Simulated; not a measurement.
**ZnO: single-point calculation**

System: ZnO (P6₃mc, 4 atoms in the cell).
Method: DFT, PBEsol, plane waves, PAW, no spin polarisation.

The structure derives from a Materials Project entry. Figures and captions count atoms from 1; the log counts them from 0 in places.

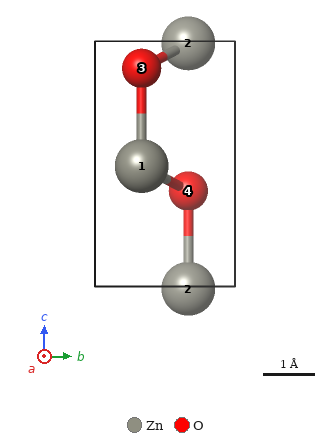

The structure as given in the input (ball-and-stick view of the cell of the calculation, along the a axis; atoms are numbered from 1 in the order of the input). Near neighbours in the crystal (not all of them lie inside the picture): Zn has 4 O at 1.93 to 1.95 Å; O has 4 Zn at 1.93 to 1.95 Å.

**Key numbers**

| quantity | value |
| --- | --- |
| outcome | converged |
| space group (tolerance 0.01 Å) | P6₃mc (186) |
| electrons treated | 36 |
| free energy | −7684.1461 eV |
| Fermi energy | 8.588 eV |
| gap on the k-point mesh | 0.86 eV |
| pressure | 9.61 GPa |
| largest force (length of the vector) | under 0.001 eV/Å |
| hardware | 1 thread of Intel Xeon @ 2.50GHz (Skylake/Cascade Lake), 32 GiB of memory available, shared host |
| wall time | 18 s |
| peak memory | 0.51 GiB |

**Notes**

Settings chosen away from the usual ones: kpoints.mp_grid.grid set to [18, 18, 9] (from [12, 12, 6]). The cell is under a pressure of 9.6 GPa at this level, so it is not at its equilibrium volume.

**The input**
```yaml
crystal:
  lattice:
    - [3.2304736098, 0.0, 0.0]
    - [-1.6152368049, 2.7976722123, 0.0]
    - [0.0, 0.0, 4.9012310737]
  atoms:
    - { symbol: Zn, position: [0.6666666667, 0.3333333333, 0.4909399271] }
    - { symbol: Zn, position: [0.3333333333, 0.6666666667, -0.0090600729] }
    - { symbol: O, position: [0.6666666667, 0.3333333333, 0.8893700729] }
    - { symbol: O, position: [0.3333333333, 0.6666666667, 0.3893700729] }
basis:
  ecutwfc: 420
kpoints:
  mp_grid: { grid: [18, 18, 9] }
hamiltonian:
  xc: pbesol
scf:
  occupations: { method: gaussian, width: 0.02 }
output:
  forces: true
  eigenvalues: true
  stress: true
```

Launched with:
```bash
dft run input.yaml --threads 1 --pin off --max-ram 2560MiB --backend cpu --events-out ev --progress --plain --runs-dir out
```

**Log**
```
Engine: dft, x86_64-unknown-linux-gnu
Pseudopotentials: kind: paw
Pseudopotential: Zn, paw, valence charge 12, recommended cutoff 420 eV (normal), Zn.paw
Pseudopotential: O, paw, valence charge 6, recommended cutoff 420 eV (normal), O.paw
Functional definition: PBEsol
  exchange = pbesol_x
  correlation = pbesol_c
Crystal: 4 atoms, lattice volume = 44.296 Å³
Basis set: ecut = 420 eV, 881 PW (Γ), exchange–correlation on 48×48×72 points (8 copies of the dense FFT grid, shifted against one another)
Bands: 22, of which v1, the nominal top of the filled ones, is band 18 counted from 1 (17 counted from 0)
Symmetry: 12 space group operations
Space group: P63mc (ITA 186), of the structure as read, at distance tolerance 3.5e-5 Å
k-points: 185 of 2916 (time reversal used)
Non-local potential: Zn, projectors of the file, l = 0: 2, l = 1: 2, l = 2: 3, l = 3: 1
Non-local potential: O, projectors of the file, l = 0: 2, l = 1: 2, l = 2: 1
PAW form: soft (Blöchl's): semilocal exchange-correlation on the pseudo side does not see the compensation charge
PAW frozen core: Zn, regenerated for the run's functional, and the local potential with it (the file was generated under x = pbe(κ = 0.804, μ = 0.2195149727645171), c = pbe(β = 0.06672455060314922))
PAW frozen core: O, regenerated for the run's functional, and the local potential with it (the file was generated under x = pbe(κ = 0.804, μ = 0.2195149727645171), c = pbe(β = 0.06672455060314922))
PAW one-centre angular grid: Zn, 590 points (default); XC on 64 Gauss nodes
PAW one-centre angular grid: O, 110 points (default); XC on 64 Gauss nodes
Initial density: superposition of atomic densities (neutral atoms: chi_scale 0, normalization atom), corrected by the library's trained network
Initial wavefunctions: pseudopotential atomic-orbital guess
Functional: x = pbesol(κ = 0.804, μ = 0.12345679012345678), c = pbesol(β = 0.046)
SCF iter   1: F=—  HF=-7684.168738 eV  |F-HF|=—  |Δ(HF+E_count)|=         —  Δρ=1.56e-2  dr2=8.42e-2  ethr=1.77e-3  ⟨swp⟩=6.2  Hψ=18471  notcnv=0
preconditioner: auto → Resta (q_TF=auto, 2.636 Å⁻¹)  ε∞=7.6  [insulator: Δε(μ)=0.729 eV  Ē_g=13.003 eV  σ=0.020 eV  W_gap=1.00  n_scr=22 (ndim 8)  ℏωp=33.5 eV  f_vac=0.034  D(μ)=0.00/eV (n_scr^D=0)  ε∞_Penn≈7.6]
SCF iter   2: F=—  HF=-7684.146137 eV  |F-HF|=—  |Δ(HF+E_count)|=   2.26e-2  Δρ=1.99e-3  dr2=1.04e-3  ethr=2.34e-4  ⟨swp⟩=3.0  Hψ=9584  notcnv=0
SCF iter   3: F=—  HF=-7684.146117 eV  |F-HF|=—  |Δ(HF+E_count)|=   2.06e-5  Δρ=1.20e-3  dr2=4.32e-4  ethr=2.90e-6  ⟨swp⟩=1.0  Hψ=4071  notcnv=0
SCF iter   4: F=—  HF=-7684.146130 eV  |F-HF|=—  |Δ(HF+E_count)|=   1.34e-5  Δρ=4.71e-4  dr2=5.09e-5  ethr=1.20e-6  ⟨swp⟩=3.0  Hψ=8105  notcnv=0
SCF iter   5: F=—  HF=-7684.146089 eV  |F-HF|=—  |Δ(HF+E_count)|=   4.14e-5  Δρ=1.39e-4  dr2=8.06e-6  ethr=1.41e-7  ⟨swp⟩=2.0  Hψ=7030  notcnv=0
SCF iter   6: F=—  HF=-7684.146097 eV  |F-HF|=—  |Δ(HF+E_count)|=   8.07e-6  Δρ=2.08e-5  dr2=2.00e-7  ethr=2.24e-8  ⟨swp⟩=2.0  Hψ=6810  notcnv=0
SCF iter   7: F=-7684.146097 eV  HF=-7684.146097 eV  |F-HF|=4.25e-8  |Δ(HF+E_count)|=   3.07e-7  Δρ=9.32e-6  dr2=3.97e-8  ethr=2.78e-10  ⟨swp⟩=5.0  Hψ=17807  notcnv=0
SCF 1 converged in 7 iterations: F = -7684.146097 eV  dr2 = 3.97e-8
  greatest PAW one-centre occupation: 0.987 electrons in one spin orbital (limit 2), on the Zn atom at site 0 (counted from 0), in its partial waves of l = 2
```

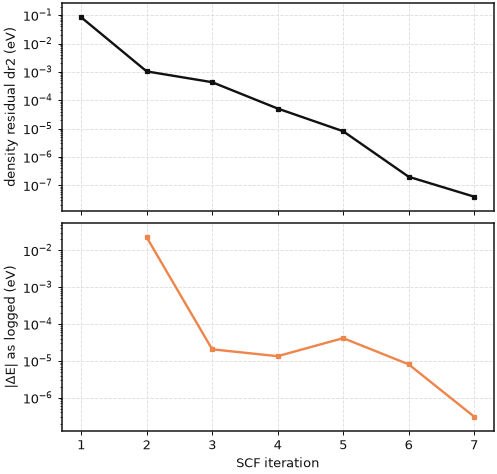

Convergence of the self-consistent field: density residual dr2 and size of the energy change against the SCF iteration. The residual falls at every step.

```
SCF converged after 7 iterations
Free energy (F): -7684.146097 eV
Harris-Foulkes:  -7684.146097 eV  (|F-HF|=4.25e-8)
Internal energy: -7684.146097 eV  (E = F + TS)
E sigma→0 (E₀):  -7684.146097 eV
Fermi energy:    8.587997 eV
--- Per-component energies (eV) ---
  E_band       = 91.049073
  E_kinetic    = 614.333697
  E_local      = -3892.323101  (includes V_loc(G=0)·N_el)
  E_nonlocal   = 1338.634546
  E_hartree    = 1599.190807
  E_xc         = -416.496771
  E_vxc        = -291.493845  (∫ρ·V_xc dr)
  E_paw        = -3894.468283  (= ΣΔE_a)
  E_vpaw       = -876.497338  (= ΣTr[D̂ρ^β])
  E_aug_tail   = 0.004210  (compensation charges beyond the density's cutoff)
  E_ewald      = -3034.686487
  E_core_change = 1.665286  (= ΣΔE_core)
  E_smearing   = -0.000000  (= −TS)
  E_closure    = 0.000000  (closes the sum)
  Σ components = -7684.146097   (vs F -7684.146097, Δ=0.00e0)
--- Forces (eV/Å), atoms counted from 1 ---
  atom   1  Zn    -0.00000000    -0.00000000     0.00043193
  atom   2  Zn    -0.00000000     0.00000000     0.00043193
  atom   3  O      0.00000000     0.00000000    -0.00043375
  atom   4  O      0.00000000    -0.00000000    -0.00043375
  max |Σ_I F_I| component: 3.63e-6 eV/Å
--- Stress (GPa, compression-positive) ---
        8.157187       0.000000       0.000000
       -0.000000       8.157187       0.000000
        0.000000       0.000000      12.518356
  P = ⅓ Tr σ = 9.6109 GPa (96.109 kbar)
--- Band table (eV; the first three rows and the last of 185) ---
  k-point 0: bands = ["-10.4268", "-9.4636", "2.0492", "2.0492", "2.1600", "2.1954", "2.1954", "2.4067", "3.4691", "3.4691", "3.7609", "3.7609", "4.1228", "7.2926", "7.2926", "7.9582", "8.1591", "8.1591", "9.0165", "13.3205", "17.0051", "20.7526"]
  k-point 1: bands = ["-10.3993", "-9.4941", "2.0489", "2.0489", "2.0979", "2.1860", "2.1860", "2.3655", "3.4826", "3.4826", "3.7572", "3.7572", "4.2811", "7.3195", "7.3195", "7.6819", "8.1341", "8.1341", "9.3626", "13.2543", "17.0604", "20.7435"]
  k-point 2: bands = ["-10.3196", "-9.5816", "1.9793", "2.0500", "2.0500", "2.1612", "2.1612", "2.2557", "3.5197", "3.5197", "3.7444", "3.7444", "4.6761", "7.2105", "7.3970", "7.3970", "8.0626", "8.0626", "10.0216", "13.0434", "17.2555", "20.7369"]
  k-point 184: bands = ["-9.3987", "-9.3987", "1.9031", "1.9031", "2.3263", "2.4115", "2.8176", "2.8176", "3.4771", "3.5075", "4.0927", "4.0927", "4.3896", "4.3896", "4.9244", "5.2524", "7.0499", "7.0499", "16.2734", "16.2813", "16.4227", "16.4227"]
```
